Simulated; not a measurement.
```
Er Sb
1.0
     6.03715    0.00000    0.00000
     0.00000    6.03715    0.00000
     0.00000    0.00000    6.03715
Er Sb
4 4
Direct
  0.00000 0.00000 0.00000
  0.50000 0.50000 0.00000
  0.50000 0.00000 0.50000
  0.00000 0.50000 0.50000
  0.50000 0.00000 0.00000
  0.00000 0.50000 0.00000
  0.00000 0.00000 0.50000
  0.50000 0.50000 0.50000
```

Space group Fm-3m; computed pressure about 4 GPa in this cell; the SCF solution may not be the lowest one; Hubbard U of 3.76 eV on Er f only; site moments Er: +3.0 μB (×4) in one cell of 8 atoms (parallel moments (a ferromagnetic arrangement) in this solution); spin-polarised.

Computed with an electronic-structure code, DFT, PAW plane waves, PBE+U.

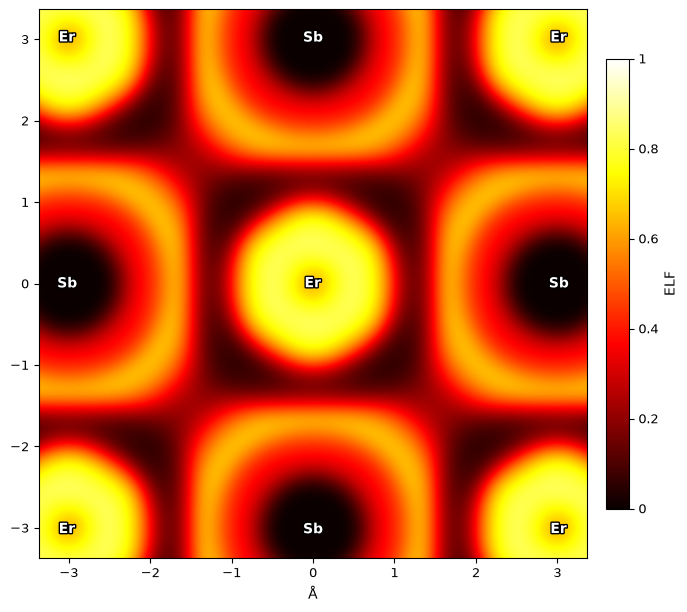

ErSb. Electron localisation function on the (100) plane of the conventional cell.

Question: What does the map show?

Answer: The section cuts through Er and Sb sites.
Er–Sb (3.02 Å): the ELF peaks at about 0.60 in the valence shell of Sb, 1.3 Å from its nucleus, and is about 0.40 at the midpoint.
The features right at Er lie inside the PAW spheres, where the map follows smoothed inner orbitals and isn't to be read closely.

Question: How much charge does the calculation move between the atoms?

Answer: Electrons move from Er towards Sb. Bader charges: Er +1.50 and Sb −1.50 e.

Time and hardware: the run behind this (4 atoms in its input) took 3.4 min on one thread (processor not recorded). The program was a development build.
